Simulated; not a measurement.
# Neighbours in YCo₂, shell by shell

YCo₂, cubic, space group Fd3̄m (No. 227), with a = 7.052 Å. Cell and atoms were relaxed with PBEsol.

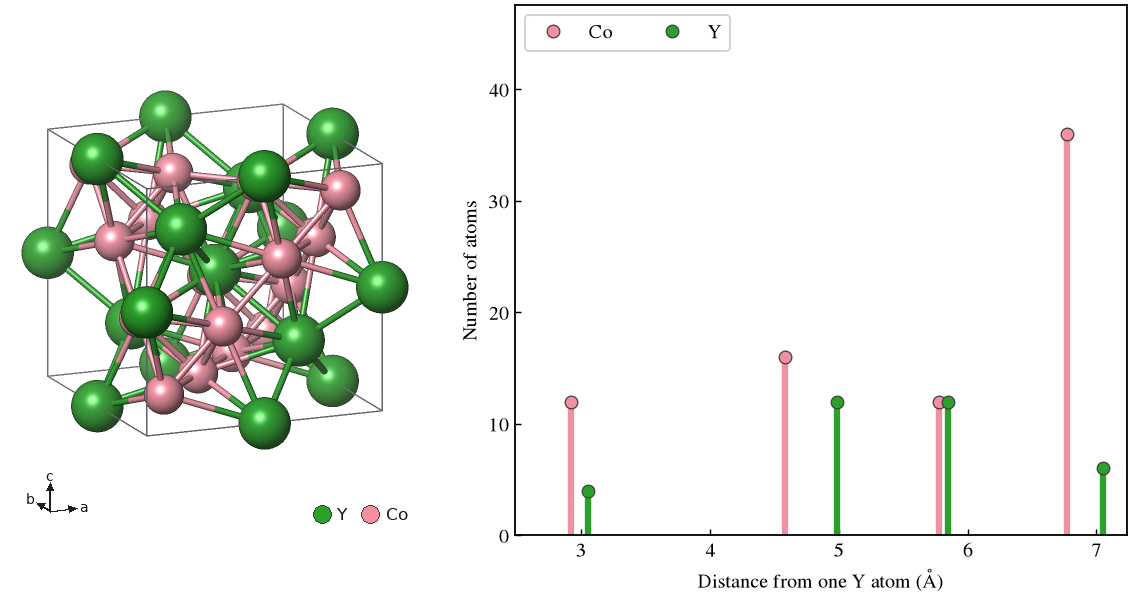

Counting outward from one Y, the atoms come in shells: 12 Co at 2.92 Å, 4 Y at 3.05 Å, 16 Co at 4.58 Å and 12 Y at 4.99 Å. These are the distances at which a pair distribution function of the crystal peaks. The nearest other Y atoms lie 3.05 Å away, 1.04 times as far as the first shell.

```
distance (Å)  element  atoms
       2.923       Co     12
       3.053        Y      4
       4.580       Co     16
       4.986        Y     12
       5.780       Co     12
       5.847        Y     12
       6.771       Co     36
       7.052        Y      6
```

The run (cell relaxation, PBEsol, spin-polarised, YCo2, 6 atoms, k-mesh 8×8×8, cutoff 420 eV) took 60 s on 4 threads of Arm Neoverse V1, shared host.
